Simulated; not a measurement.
# HfS₂: the dielectric function

HfS₂ (space group P3̄m1, No. 164); a = 3.635 Å and c = 5.855 Å. The response was computed with LDA, from independent transitions between the bands, on a mesh of 12 × 12 × 6 k-points with the bands interpolated in between, with Gaussian lines of 0.17 eV full width.

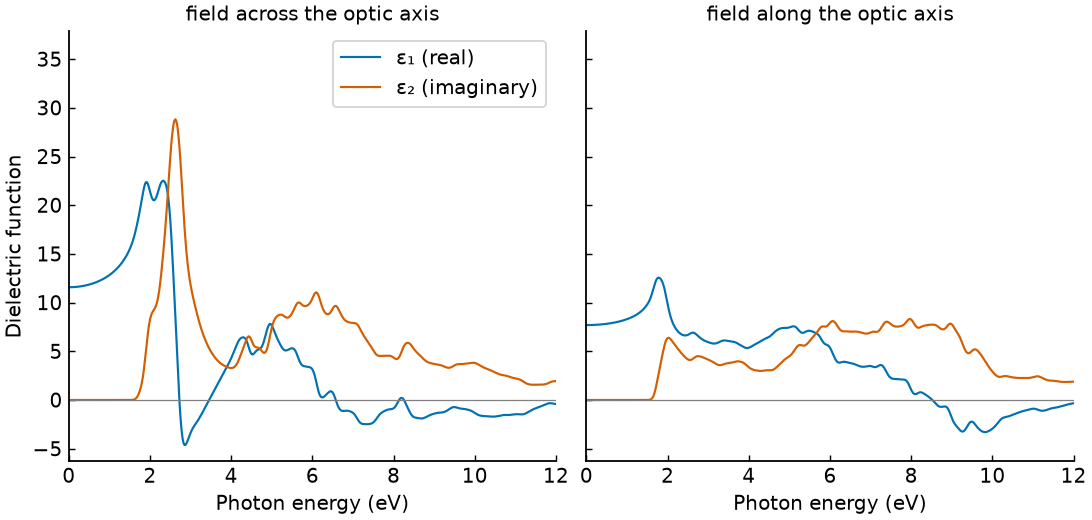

With the ions held still, the dielectric constant at zero frequency is 11.58 with the field across the optic axis; its root, 3.40, is the refractive index between the lattice vibrations and the gap. ε₂ is largest at 2.6 eV, where it reaches 28.8, with a further clear peak at 6.1 eV. ε₁ first turns negative at 2.7 eV. With the field along the optic axis, ε₁ starts from 7.69 (an index of 2.77). ε₂ is largest at 8.0 eV (8.31) and almost as large at 6.1 eV, with further clear peaks at 7.4 and 9.0 eV. ε₁ turns negative at 8.5 eV. The smallest vertical gap is 1.73 eV.

Excitons are missing, so measured absorption is stronger near its onset. Local fields are left out too. The smallest gap of all, 0.99 eV, is indirect; the weak absorption that sets in there needs phonons and is missing here. Two errors of the gap work against each other: LDA as a rule makes it too small, and leaving out spin–orbit coupling, which is sizeable for Hf, as a rule makes it too large.

Measured cost: 39 s on 4 threads of Arm Neoverse V2, shared host (SCF, optical response and bands, LDA, HfS2, 3 atoms, k-mesh 7×7×4, cutoff 420 eV, dense mesh 12×12×6).
